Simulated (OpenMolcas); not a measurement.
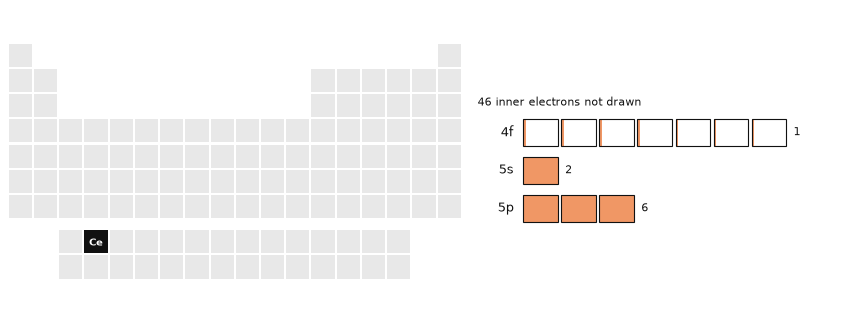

Left, the place of cerium in the periodic table; right, the outer shells of the leading configuration of the lowest level: a box for each of the 2l + 1 orbitals, shaded by the share of the shell that is filled, with the electron count at the right.

## Multiconfigurational calculation for Ce³⁺

System: Ce³⁺, among 6 point charges of −2 e at 2.87 Å, octahedron (Oh), whose field is part of the energies.
Method: state-averaged SS-CASPT2, IPEA shift 0.25, imaginary shift 0.1 hartree, closed shells 5s 5p correlated, active space 1 electron in the shell 4f, basis ANO-RCC-VDZP, DKH2 scalar Hamiltonian, spin-orbit coupling by RASSI with atomic mean-field integrals (OpenMolcas).

### Log (extracts)
```
--- CASPT2 ---
Orbital specifications:
      -----------------------

      Symmetry species                           1   2
                                                ag  au
      Frozen orbitals                           14   9
      Inactive orbitals                          1   3
      Active orbitals                            0   7
      Secondary orbitals                        21  13
      Deleted orbitals                           0   0
      Number of basis functions                 36  32
Type of calculation                        SS-CASPT2
      Fock operator                              state-specific
      IPEA shift                                 0.25
      Real shift                                 0.00
      Imaginary shift                            0.10
      The input orbitals will be transformed to quasi-canonical
Reference energy:       -8858.6894843612
      E2 (Non-variational):      -0.1705958685
      Shift correction:          -0.0001736630
      E2 (Variational):          -0.1707695316
      Total energy:           -8858.8602538928
      Residual norm:              0.0000004732
      Reference weight:           0.94983
      Contributions to the CASPT2 correlation energy
      Active & Virtual Only:         -0.0000000000
      One Inactive Excited:          -0.0252322848
      Two Inactive Excited:          -0.1453635837
Reference energy:       -8858.6879051085
      E2 (Non-variational):      -0.1711718849
      Shift correction:          -0.0001772893
      E2 (Variational):          -0.1713491742
      Total energy:           -8858.8592542827
      Residual norm:              0.0000005814
      Reference weight:           0.94935
      Contributions to the CASPT2 correlation energy
      Active & Virtual Only:         -0.0000000000
      One Inactive Excited:          -0.0257602208
      Two Inactive Excited:          -0.1454116641
::    CASPT2 Root  1     Total energy:  -8858.86025389
::    CASPT2 Root  2     Total energy:  -8858.85925428
::    CASPT2 Root  3     Total energy:  -8858.85925485
::    CASPT2 Root  4     Total energy:  -8858.85925462
::    CASPT2 Root  5     Total energy:  -8858.85740186
::    CASPT2 Root  6     Total energy:  -8858.85740184
::    CASPT2 Root  7     Total energy:  -8858.85701410
```

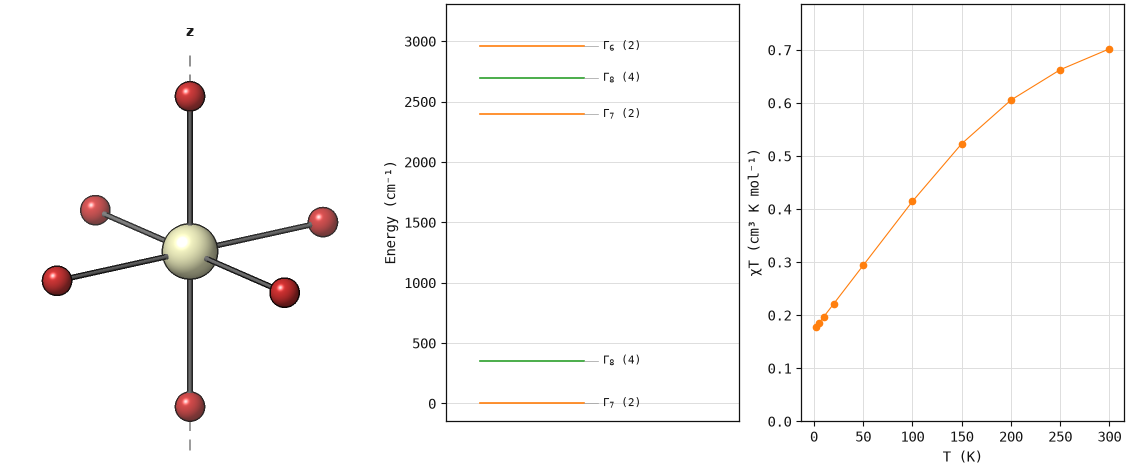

Ce³⁺ (4f) among 6 point charges of −2 e at 2.87 Å, arranged as: octahedron (Oh), with its levels and susceptibility. Labels give the representation in O, Td, D4 or D3 as the site allows (double group for half-integer spin) where it could be assigned and, in brackets, the degeneracy; spin-free states, where drawn, share the zero of the spin-orbit levels. Powder susceptibility by Van Vleck's formula. The ground level is Γ₇, a Kramers doublet, 100 % from states of spin multiplicity 2, effective J = 2.50, with |mJ| = 3/2 the largest share (83 %). Its principal g values are 1.36, 1.36 and 1.36, isotropic. The next level lies at 352 cm⁻¹ (Γ₈). The lowest J multiplet spreads over 352 cm⁻¹. χT is 0.178 cm³ K mol⁻¹ at 2 K and 0.702 at 300 K, an effective moment of 2.37 μB.

### The input
```
&GATEWAY
Coord
1

Ce 0.0 0.0 0.0
Basis=ANO-RCC-VDZP
Group=XYZ
NoMove
AngMom=0.0 0.0 0.0
AMFI
XField
3 Angstrom 0
2.870000 0.000000 0.000000 -2.000000
0.000000 2.870000 0.000000 -2.000000
0.000000 0.000000 2.870000 -2.000000
&SEWARD
&RASSCF
FileOrb=start.orb
Symmetry=2
Spin=2
nActEl=1 0 0
Inactive=15 12
Ras2=0 7
CIRoot=7 7 1
SDav=7
CIMx=300
Iter=120 100
PrWF=0.3
OrbListing=Nothing
MaxOrb=0
>>> COPY $Project.JobIph JOB001
&RASSI
NrOfJobIphs=1 7
1 2 3 4 5 6 7
IphNames
JOB001
EJob
SpinOrbit
DIPRint=1.0
SOCoupling=1000.0
Subsets=2
Property=9
'ANGMOM' 1 'ANGMOM' 2 'ANGMOM' 3 'MLTPL  1' 1 'MLTPL  1' 2 'MLTPL  1' 3
'AMFI' 1 'AMFI' 2 'AMFI' 3
SOProperty=3
'ANGMOM' 1 'ANGMOM' 2 'ANGMOM' 3
>>> COPY JOB001 $Project.JobIph
&CASPT2
Multistate=7 1 2 3 4 5 6 7
NoMult
Frozen=14 9
IPEA=0.25
Imaginary=0.1
MaxIter=60
WThr=0.0 0.3 0.05
PrWF=0.5
NoMix
```

The file start.orb holds starting orbitals from an earlier step. A driver script formed the levels outside the program, from RASSI's spin-orbit matrix and the CASPT2 energies (for multi-state variants, the effective Hamiltonian), averaged over the components of each term or state. The log and the time are those of the CASPT2 step.

Run as:
```bash
OMP_NUM_THREADS=1 MOLCAS_MEM=2252 MOLCAS_PROJECT=a pymolcas a.inp > a.log  # once for each step of the input, in one work folder
```

### Results in brief

```
                                 quantity                                                                  value
                                  outcome                                                              converged
      energy of the lowest spin-free term                                                    −8858.86025 hartree
    energy of the lowest spin-orbit level                                                    −8858.86600 hartree
                CASPT2 correlation energy                                                        −0.1708 hartree
largest spread among components of a term                                                              85.1 cm⁻¹
                  lowest reference weight                                                                  0.949
                                 hardware  1 thread of Arm Neoverse V2, 128 GiB of memory available, shared host
                                wall time                                                                  1.2 s
```

### Notes

The components of ²T1, which symmetry makes degenerate, are split by 85 cm⁻¹ in CASPT2. This is an artefact; the levels of such states rest on averages and are uncertain by about as much. Limits: point charges have no covalency.
